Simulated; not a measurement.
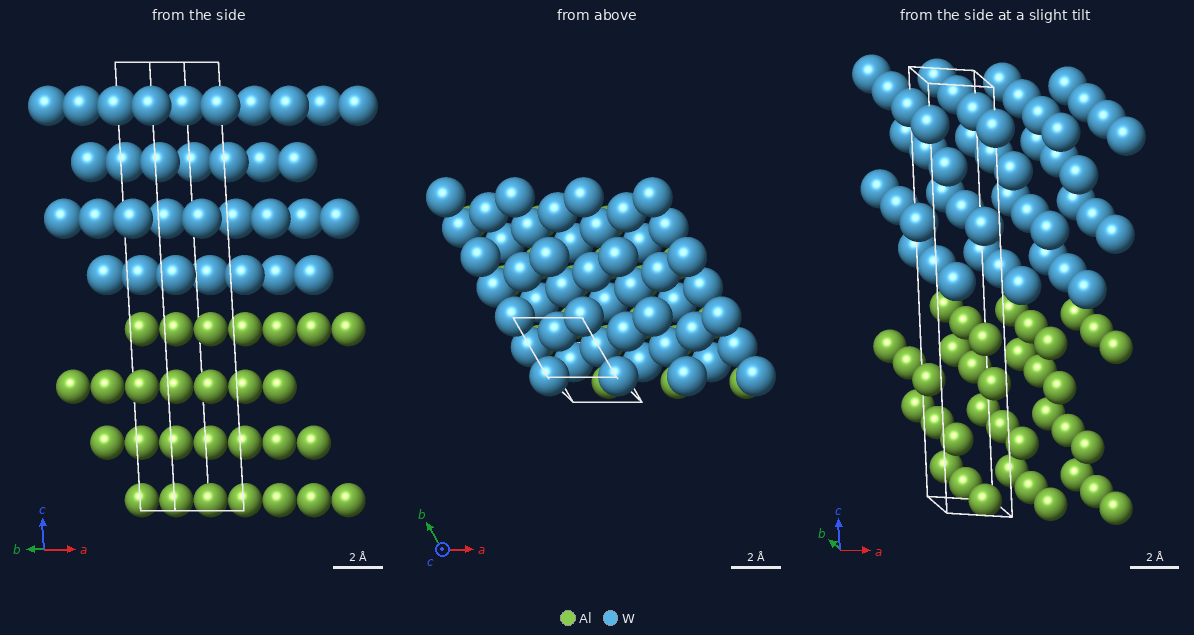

A spheres-only picture of a periodic stack of two materials, seen from the side, from above and from the side at a slight tilt; the box is the simulation cell in a reduced setting, and 3×3 cells are drawn in the plane (a layer on the cell's face shows at both ends).

Identify both sides of the interface and their planes.

Answer. Al (1 1 1) (Fm-3m, 4 atoms) and W (1 1 1) (Fm-3m, 4 atoms).

Give the in-plane cell and the period of the stack.

Answer. The in-plane vectors are 2.86 and 2.86 Å long, those of Al, to which W is strained; the stack repeats after 18.6 Å.

The atoms and the stacking vector were relaxed with DFT PBE, scalar-relativistic, plane waves, PAW, the in-plane cell held. The two parents, named as they started, are listed structures, not always the stable forms, and thin layers can change their stacking on relaxation.

Timing: the PBE cell relaxation behind this (8 atoms in its input) took 4.9 min on one thread of Intel Xeon Platinum 8259CL (Skylake/Cascade Lake), with a peak memory of 0.69 GiB. The host was shared, so the time is rough. The program was a development build.
